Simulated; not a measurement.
SiO$_{2}$

Input

```
crystal:
  lattice:
    - [4.7791533743, 0.0, 0.0]
    - [-2.3895766871, 4.1388682307, 0.0]
    - [0.0, 0.0, 6.0829064148]
  atoms:
    - { symbol: Si, position: [0.4825833108, 0.0, 0.3333333333] }
    - { symbol: Si, position: [0.0, 0.4825833108, 0.6666666667] }
    - { symbol: Si, position: [0.5174166892, 0.5174166892, 0.0] }
    - { symbol: O, position: [0.4145274489, 0.2557006051, 0.205385241] }
    - { symbol: O, position: [0.7442993949, 0.1588268438, 0.5387185743] }
    - { symbol: O, position: [0.8411731562, 0.5854725511, 0.8720519076] }
    - { symbol: O, position: [0.2557006051, 0.4145274489, 0.794614759] }
    - { symbol: O, position: [0.1588268438, 0.7442993949, 0.4612814257] }
    - { symbol: O, position: [0.5854725511, 0.8411731562, 0.1279480924] }
basis:
  ecutwfc: 520.0
kpoints:
  mp_grid: { grid: [6, 6, 4] }
hamiltonian:
  xc: pbe
  pseudopotentials: { kind: paw, paw: { folder: soft_1 } }
scf:
  occupations: { method: gaussian, width: 0.05 }
output:
  forces: true
  stress: true
  eigenvalues: true
  write_density: true
  write_potential: true
  elf: true
  volumetric_format: npy
```

Launched as:

```sh
dft run input.yaml --threads 2 --pin off --max-ram 4096MiB --backend cpu --events-out ev --progress --plain --runs-dir out
```

Below, planes, directions and counts refer to the conventional cell (a = 4.78 Å, b = 4.78 Å, c = 6.08 Å, α = 90.00°, β = 90.00°, γ = 120.00°).

Space group P3₁21; a point of a scan over the structure, not its minimum; changed on purpose from its base cell (shift of Si1 along [1 0 0], its symmetry partners moved alike: +0.030 A in the relaxed cell; c/a of the conventional cell at fixed volume 1.2728); not relaxed (largest force 1.1 eV/Å); PAW files of the earlier set (soft_1).

The calculation used DFT PBE, scalar-relativistic, plane waves, PAW.

### Predict the valence pseudo-density and electron localisation function between the atoms.

Si–O (1.66 Å): the density is about 1.1 e/Å³ at the midpoint; the ELF peaks at about 0.85 between the atoms (a shared but strongly polarised pair).

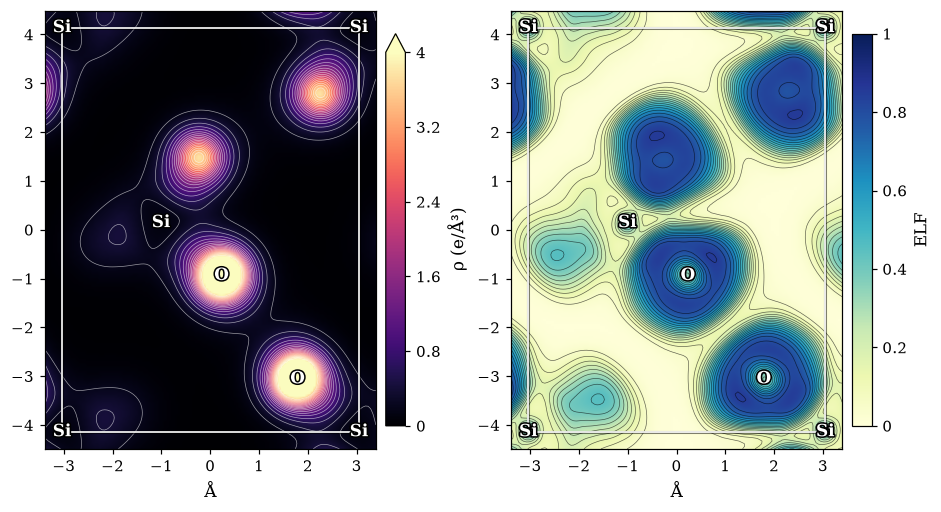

Computed valence pseudo-density and electron localisation function on the (110) plane of the conventional cell, in this order. Atoms just off the plane (O, 0.4 Å away) can leave unmarked features too.

The density is the valence pseudo-density of a PAW calculation; it isn't the true density close to the nuclei.

Run time: the PBE single point behind this (9 atoms in its input) needed 2.5 s of wall time on 2 threads of AMD EPYC 9R45 (Zen 5), with a peak memory of 0.45 GiB. The host was shared, and the program was a development build.
